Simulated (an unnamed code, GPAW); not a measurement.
**Accuracy in the optics of ScF (model structure)**

Settings are changed, step by step, from a base run on ScF (model structure). The structure is a model built here, which may or may not match a known phase. The cell is first relaxed with the unnamed code.

Program: GPAW 26.7.0. Level of theory: DFT, PBE, plane-wave PAW (GPAW data sets), scalar-relativistic, RPA, optical limit. Results are calculated unless marked as measured.

## 1. The structure

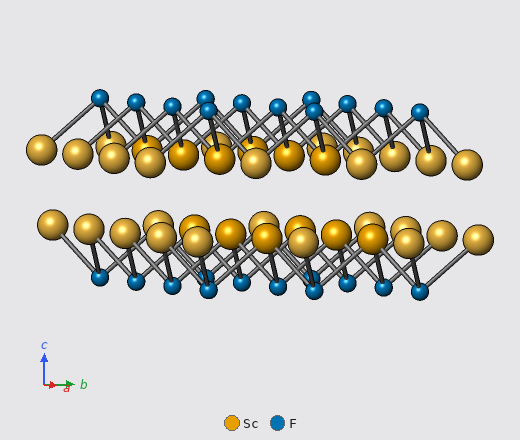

Start, viewed from the side, with the c axis up; scandium orange, fluorine blue. 3×2×1 cells are drawn. Some periodic images of atoms are drawn too.

The cell holds 4 atoms: 2 Sc and 2 F. Its edges and angles: a = 2.956 Å, b = 2.956 Å, c = 33.675 Å, α = 90.0°, β = 90.0°, γ = 60.0°. All Cl replaced by F in a single layer of ScCl. Vacuum lies along c. The height across the vacuum is the one that the program set for its solve, not the one typed.

## 2. Relaxation

Spectra hang on bond lengths, so the cell is first brought to its minimum.

This step: DFT, PBE, plane-wave PAW, default files, scalar-relativistic, relaxation (unnamed code).

input.yaml reads:

```yaml
crystal:
  lattice:
    - [2.9558805145, -2.9e-09, 0.0]
    - [1.4779402597, 2.5598676147, 0.0]
    - [0.0, 0.0, 21.801412]
  atoms:
    - { symbol: Sc, position: [0.6666666667, 0.6666666667, 0.45095699] }
    - { symbol: Sc, position: [0.3333333333, 0.3333333333, 0.54904301] }
    - { symbol: F, position: [0.0, 0.0, 0.38675966] }
    - { symbol: F, position: [0.0, 0.0, 0.61324034] }
  periodic: [true, true, false]
kpoints:
  mp_grid: { grid: [9, 9, 1] }
scf:
  occupations: { method: fermi_dirac, width: 0.05 }
hamiltonian:
  xc: pbe
output:
  forces: true
  stress: true
relax:
  f_tol: 0.02
  max_steps: 50
  cell: {}
```

The run is started by

```
> dft run input.yaml --threads 1 --pin off --max-ram 4096MiB --backend cpu --events-out ev --progress --plain --runs-dir out
```

Numbers of over 12 decimals in the logs are rounded to 6 here.

What it wrote:

```text
[...]
cell:  # Å, volume = 318.4293 Å³
    - [3.304350, -3.2022061016194875e-9, 0]
    - [1.652175, 2.861651, 0]
    - [0, 0, 33.675197]
  atoms:
    - { symbol: Sc, position: [0.666667, 0.666667, 0.285849] }
    - { symbol: Sc, position: [0.333333, 0.333333, 0.361554] }
    - { symbol: F, position: [2.571351119604147e-18, -2.5713511181654734e-18, 0.253439] }
    - { symbol: F, position: [-2.5713511196041496e-18, 2.571351118165474e-18, 0.393964] }
[key lines of the parts left out:]
SCF converged after 6 iterations
Free energy (F): -5892.645548 eV
Fermi energy:    -3.371984 eV
P = ½ c Tr σ = 0.0077 N/m
```

Run time: 69 s. Hardware: 1 thread of Arm Neoverse V1, shared host; peak memory 0.5 GiB.

With the open boundary the program solves in a cell lengthened to 33.7 Å along the normal; volumes below are of that cell.

The steps of the relaxation:

```csv
step,energy less that of the first step (eV),largest force component (eV/Å),volume (Å³)
1,0.0000,4.2557,254.81
2,-1.0960,0.2230,267.32
3,-1.3705,0.2612,285.30
4,-1.4746,0.1453,306.24
5,-1.4767,0.0565,305.95
6,-1.4770,0.0108,306.01
7*,-1.5928,0.0069,306.01
8,-1.6116,0.0113,314.80
9,-1.6110,0.0067,318.40
10,-1.6113,0.0010,318.07
11*,-1.6191,0.0006,318.07
12,-1.6189,0.0002,318.43
13*,-1.6191,0.0001,318.43
```

Relaxation steps marked * repeat the geometry before them on a plane-wave basis chosen anew for their cell, so energy and pressure can jump there.

The run keeps the 12 symmetry operations that it works with, so distortions that break them were not tested.

```csv
cell as run,before,after,change
a (Å),2.956,3.304,+11.8 %
b (Å),2.956,3.304,+11.8 %
```

The atoms that moved most (Å, along periodic axes as changes of fractional coordinates times the final cell, across vacuum about the mean position):

```csv
atom,dx,dy,dz,length
Sc1,0.000,0.000,-0.205,0.205
Sc2,0.000,0.000,0.205,0.205
F3,0.000,0.000,0.103,0.103
F4,0.000,0.000,-0.103,0.103
```

The relaxed structure:

```
Sc F
1.0
     3.30435    0.00000    0.00000
     1.65218    2.86165    0.00000
     0.00000    0.00000   33.67520
Sc F
2 2
Direct
  0.66667 0.66667 0.28585
  0.33333 0.33333 0.36155
  0.00000 0.00000 0.25344
  0.00000 0.00000 0.39396
```

The relaxation ends with a largest force component of 1.4e-4 eV/Å.

## 3. Ground state

First the ground state: is it a metal or has it a gap?

This step: DFT, PBE, plane-wave PAW (GPAW data sets), scalar-relativistic, ground state (GPAW 26.7.0).

The cell differs from the one that the last finished run ended in (c 33.675 → 21.801 Å).

gs.py reads:

```python
from ase import Atoms
from ase.dft.bandgap import bandgap
from gpaw import GPAW, PW, FermiDirac

atoms = Atoms(['Sc', 'Sc', 'F', 'F'],
              cell=[[3.304350399997, -0.000000003217, 0.000000000000],
                    [1.652175202784, 2.861651387794, 0.000000000000],
                    [0.000000000000, 0.000000000000, 21.801412000000]],
              scaled_positions=[[0.666666666667, 0.666666666667, 0.441531700400],
                                [0.333333333333, 0.333333333333, 0.558468299600],
                                [0.000000000000, 1.000000000000, 0.391469917700],
                                [1.000000000000, 0.000000000000, 0.608530082300]],
              pbc=[True, True, False])
atoms.calc = GPAW(mode=PW(400), xc='PBE', kpts={'size': (8, 8, 1), 'gamma': True},
                  occupations=FermiDirac(0.05), maxiter=150, txt='gs.txt')
print('energy (eV)', atoms.get_potential_energy())
print('Fermi level (eV)', atoms.calc.get_fermi_level())
print('valence electrons', atoms.calc.get_number_of_electrons())
print('gap (eV)', bandgap(atoms.calc, output=None)[0])
print('direct gap (eV)', bandgap(atoms.calc, direct=True, output=None)[0])
atoms.calc.write('gs.gpw')
```

The run is started by

```
> OMP_NUM_THREADS=1 python gs.py
```

What it wrote:

```text
__  _  _
 | _ |_)|_||  |
 |__||  | ||/\| - 26.7.0

Versions:
  Python: 3.12.14
  ASE:    3.29.0
  Numpy:  2.5.5
  Scipy:  1.18.1
  Libxc:  7.0.0

Input parameters:
  mode=PW(ecut=400.0),
  kpts=MonkhorstPack(size=(8, 8, 1), gamma=True),
  maxiter=150,
  occupations=Occupations(name='fermi-dirac', width=0.05, fixmagmom=False),
  xc=XC(name='PBE')

Diagonalizing LCAO Hamiltonian
Converting LCAO to pw mode

           F
[...]
|          0 |       -50.368 |     2.000 |
|        ... |               |           |
|         10 |        -7.969 |     2.000 |
|         11 |        -7.872 |     2.000 |
[...]
|         24 |         2.044 |     0.000 |
|         25 |         2.044 |     0.000 |

No gap
No difference between direct/indirect transitions
vacuum-level: 2.953  # V

--- standard output ---
energy (eV) -20.539068
Fermi level (eV) -0.424942
valence electrons 36.0
gap (eV) 0.0
direct gap (eV) 0.0
[key lines of the parts left out:]
Converged in 12 steps
Free energy:     -20.566369
dipole moment: (-19.880409, 0.000001, 0.000007)  # |e|*Ang
```

Read-outs, printed or worked out from the files:

```
energy       : -20.54 eV
Fermi energy : -0.4249 eV
electrons    : 36
```

There are states at the Fermi level within the smearing, so the occupations stay smeared and the carriers get a Drude term.

## 4. Bands for the response

At the fixed density, many empty bands are solved on the mesh of the response, since the spectrum sums over them.

This step: DFT, PBE, plane-wave PAW (GPAW data sets), scalar-relativistic, bands at fixed density (GPAW 26.7.0).

nscf.py reads:

```python
from ase.dft.bandgap import bandgap
from gpaw import GPAW, FermiDirac

calc = GPAW('gs.gpw').fixed_density(kpts={'size': (30, 30, 1), 'gamma': True}, nbands=64, convergence={'bands': 58},
                                    occupations=FermiDirac(0.05), txt='nscf.txt')
print('gap (eV)', bandgap(calc, output=None)[0])
print('direct gap (eV)', bandgap(calc, direct=True, output=None)[0])
print('top band over the Fermi level (eV)', min(calc.get_eigenvalues(kpt=k)[57] for k in range(len(calc.get_ibz_k_points()))) - calc.get_fermi_level())
calc.write('full.gpw', mode='all')
```

The run is started by

```
> OMP_NUM_THREADS=1 python nscf.py
```

What it wrote:

```text
Diagonalizing LCAO Hamiltonian
Converting LCAO to pw mode
convergence criteria:
- Maximum integral of absolute [eigenst]ate change: 4e-08 eV^2 / valence electron
maximum number of iterations: 150

SCF iterations
|iter     |      energy | eigst |  dens |
|iter:   1||             | +3.14 |       |
|iter:   2||             | +2.47 |       |
|iter:   3||             | +1.78 |       |
[...]
|iter:  16||             | -6.50 |       |
|iter:  17||             | -7.04 |       |
|iter:  18||             | -7.53c|       |
SCF steps: 18
  __  _  _
 | _ |_)|_||  |
 |__||  | ||/\| - 26.7.0

Versions:
  Python: 3.12.14
  ASE:    3.29.0
  Numpy:  2.5.5
  Scipy:  1.18.1
  Libxc:  7.0.0

Input parameters:
  mode=PW(ecut=400.0),
  convergence={'bands': 58},
  gpts=array([ 16,  16, 105]),
  kpts=MonkhorstPack(size=(30, 30, 1), gamma=True),
  maxiter=150,
  nbands=64,
  occupations=Occupations(name='fermi-dirac', width=0.05, fixmagmom=False),
  parallel={},
  xc=XC(name='PBE')

--- standard output ---
gap (eV) 0.0
direct gap (eV) 0.0
top band over the Fermi level (eV) 16.578489
```

## 5. Dielectric function, RPA

Local fields let the induced charge screen the field inside the cell, which as a rule lowers ε, most along directions where the density is uneven.

This step: DFT, PBE, plane-wave PAW (GPAW data sets), scalar-relativistic, RPA, optical limit (GPAW 26.7.0).

df.py reads:

```python
from gpaw.response.df import DielectricFunction

df = DielectricFunction('full.gpw', frequencies={'type': 'nonlinear', 'domega0': 0.03, 'omega2': 8},
                        ecut=80,
                        eta=0.1,
                        nbands=58,
                        truncation='2D',
                        rate=0.1,
                        txt='df.txt')
for direction in ['x', 'z']:
    df.get_polarizability(xc='RPA', direction=direction, filename=f'df_{direction}.csv')
```

The run is started by

```
> OMP_NUM_THREADS=1 python df.py
```

What it wrote:

```text
Using integrator: PointIntegrator
NonLinearFrequencyDescriptor(from 0.000 to 70.925 eV, 507 points)
Nonperiodic BCs:  [False False  True]
Using integrator: PointIntegrator
NonLinearFrequencyDescriptor(from 0.000 to 70.925 eV, 507 points)
Nonperiodic BCs:  [False False  True]
Using integrator: PointIntegrator

Calculating chi0 body with:
    Ground state adapter containing:
    Number of spins: 1
    Number of kpoints: 900
    Number of irreducible kpoints: 91
    Number of completely occupied states: 16
    Number of partially occupied states: 19

[...]
Integral kind: spectral function wings

Calculating drude chi0 with:
    Number of frequency points:507
    Plasma frequency decay rate: 0.1 eV

    Ground state adapter containing:
    Number of spins: 1
    Number of kpoints: 900
    Number of irreducible kpoints: 91
    Number of completely occupied states: 16
    Number of partially occupied states: 19

Symmetries of q_c:
    Direct symmetries (Uq -> q): 12
    Indirect symmetries (TUq -> q): 0
In total 12 allowed symmetries.

91 groups of equivalent kpoints. 89.888889% reduction.

Integral kind: intraband
Plasma frequency:
[[1.13+0.j 0.  +0.j 0.  +0.j]
 [0.  +0.j 1.13+0.j 0.  -0.j]
 [0.  +0.j 0.  -0.j 0.02+0.j]]
```

Read-outs, printed or worked out from the files:

- strongest absorbance peak: 10.12 eV
- peak absorbance: 9.434 %

The absorbance of the free sheet, E ∥ x has structure finer than the step of the table below, so its rows give means over 1 eV, whole bins alone (the curve runs from 0.305 to 15.0 eV). Peaks (eV: height): 2.1: 4.93, 3.3: 6.31, 4.8: 8.17, 10.1: 9.43, 11.0: 8.34.

The absorbance of the free sheet, E ∥ x by photon energy; means over each step:

```csv
photon energy (eV),"absorbance of the free sheet, E ∥ x (%)"
1,0.724
2,3.03
3,5.24
4,4.06
5,6.45
6,4.34
7,3.40
8,4.68
9,6.16
10,8.51
11,6.89
12,3.46
13,2.42
14,2.18
```

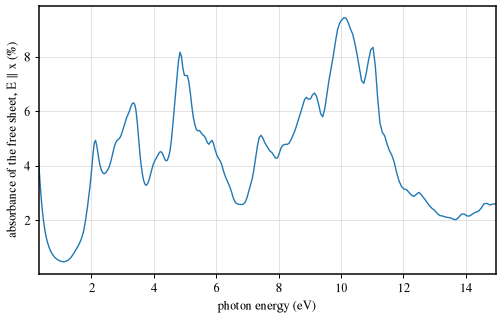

Absorbance of the free sheet, E ∥ x against photon energy.

## 6. Carrier damping, 0.01 eV

The Drude term's damping is changed.

df.py, as its differences from that of step 5:

```diff
@@ -7,5 +7,5 @@
                         truncation='2D',
-                        rate=0.1,
+                        rate=0.01,
                         txt='df.txt')
-for direction in ['x', 'z']:
+for direction in ['x']:
     df.get_polarizability(xc='RPA', direction=direction, filename=f'df_{direction}.csv')
```

The run is started by

```
> OMP_NUM_THREADS=1 python df.py
```

What it wrote:

```text
Using integrator: PointIntegrator
NonLinearFrequencyDescriptor(from 0.000 to 70.925 eV, 507 points)
Nonperiodic BCs:  [False False  True]
Using integrator: PointIntegrator
NonLinearFrequencyDescriptor(from 0.000 to 70.925 eV, 507 points)
Nonperiodic BCs:  [False False  True]
Using integrator: PointIntegrator

Calculating chi0 body with:
    Ground state adapter containing:
    Number of spins: 1
    Number of kpoints: 900
    Number of irreducible kpoints: 91
    Number of completely occupied states: 16
    Number of partially occupied states: 19

[...]
Integral kind: spectral function wings

Calculating drude chi0 with:
    Number of frequency points:507
    Plasma frequency decay rate: 0.01 eV

    Ground state adapter containing:
    Number of spins: 1
    Number of kpoints: 900
    Number of irreducible kpoints: 91
    Number of completely occupied states: 16
    Number of partially occupied states: 19

Symmetries of q_c:
    Direct symmetries (Uq -> q): 12
    Indirect symmetries (TUq -> q): 0
In total 12 allowed symmetries.

91 groups of equivalent kpoints. 89.888889% reduction.

Integral kind: intraband
Plasma frequency:
[[1.13+0.j 0.  +0.j 0.  +0.j]
 [0.  +0.j 1.13+0.j 0.  -0.j]
 [0.  +0.j 0.  -0.j 0.02+0.j]]
```

Numbers from this step:

| Property | Result |
| --- | --- |
| peak absorbance | 9.431 % |

The absorbance of the free sheet has structure finer than the step of the table below, so its rows give means over 1 eV, whole bins alone (the curve runs from 0.305 to 15.0 eV). Peaks (eV: height): base run 2.1: 4.93, 3.3: 6.31, 4.8: 8.17, 10.1: 9.43, 11.0: 8.34; carrier damping, 0.01 eV 2.1: 4.88, 3.3: 6.29, 4.8: 8.16, 10.1: 9.43, 11.0: 8.34.

The runs together. Table of absorbance of the free sheet by photon energy; means over each step:

```csv
photon energy (eV),base run (%),"carrier damping, 0.01 eV (%)"
1,0.724,0.403
2,3.03,2.96
3,5.24,5.22
4,4.06,4.04
5,6.45,6.44
6,4.34,4.33
7,3.40,3.40
8,4.68,4.67
9,6.16,6.16
10,8.51,8.51
11,6.89,6.89
12,3.46,3.46
13,2.42,2.42
14,2.18,2.18
```

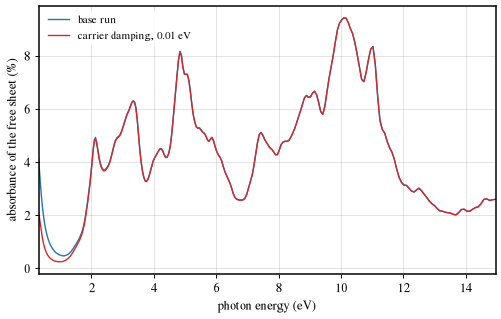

Absorbance of the free sheet against photon energy.

The strongest peak stays at 10.1 eV.

(Continued in part 2 of 2.)

[Machine, clock and banner lines and Python warnings are left out of the logs.]

[Logs are printed without paths, hosts, clocks, repeated set-up lines and the standing remarks that a program may print on its own settings, such as how far it seeks lower states.]

[Hosts, paths, dates, database ids (printed as entryN), source tags and the programs' standing remarks are cut or masked in the printed files.]
